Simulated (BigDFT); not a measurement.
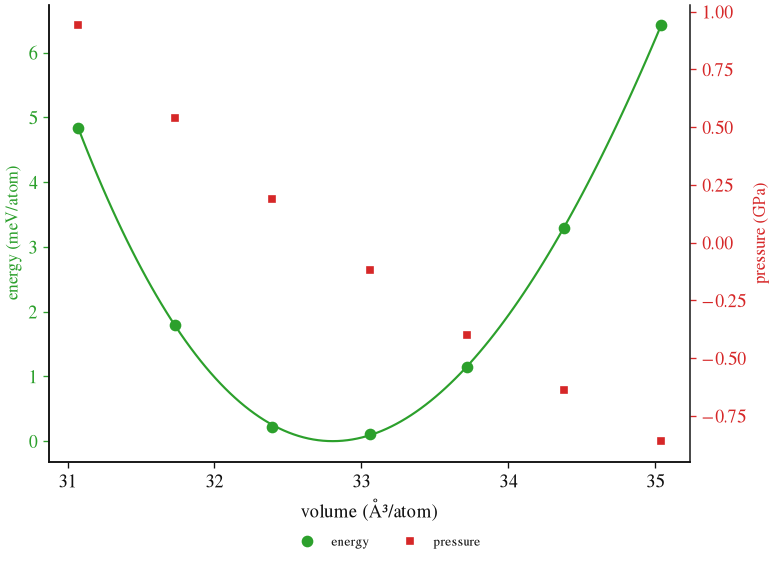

Plotted: energy and pressure against volume for KBr, space group Pm-3m (No. 221).

The given structure:
```xyz
2
Lattice="4.0435 0.0000 0.0000 0.0000 4.0435 0.0000 0.0000 0.0000 4.0435" Properties=species:S:1:pos:R:3 pbc="T T T"
Br    2.0217    2.0217    2.0217
K     0.0000    0.0000    0.0000
```

How it was computed, with BigDFT 1.9.6: DFT in wavelets with pseudopotentials, collinear spins; energies at scaled volumes of the given cell, shape and fractions fixed, counted from the fit's minimum, third-order Birch-Murnaghan fit. Level: BP86, collinear spin.

k mesh 3×3×3; occupations fixed; potentials GTH PADE; fixed cell moment 0 μB; program settings supercell 1,0,0,0,1,0,0,0,1, grid points 20,20,20.

**What equilibrium volume and bulk modulus follow from the curve?**

A third-order Birch–Murnaghan fit gives V0 = 32.80 Å³/atom, B0 = 15.3 GPa and B′ = 4.6.

**What does the pressure do across the range?**

It falls from 0.94 GPa at volume 31.07 Å³/atom to −0.86 GPa at 35.04 Å³/atom, and changes sign near 32.80 Å³/atom.

Note: coarse mesh; potentials made for another functional.

Cost: the BP86 equation of state behind this needed 4.8 min (wall time) on one thread of Intel Xeon 6975P-C (Granite Rapids). Command: `OMP_NUM_THREADS=1 bigdft`. The host was shared, so the time is rough.
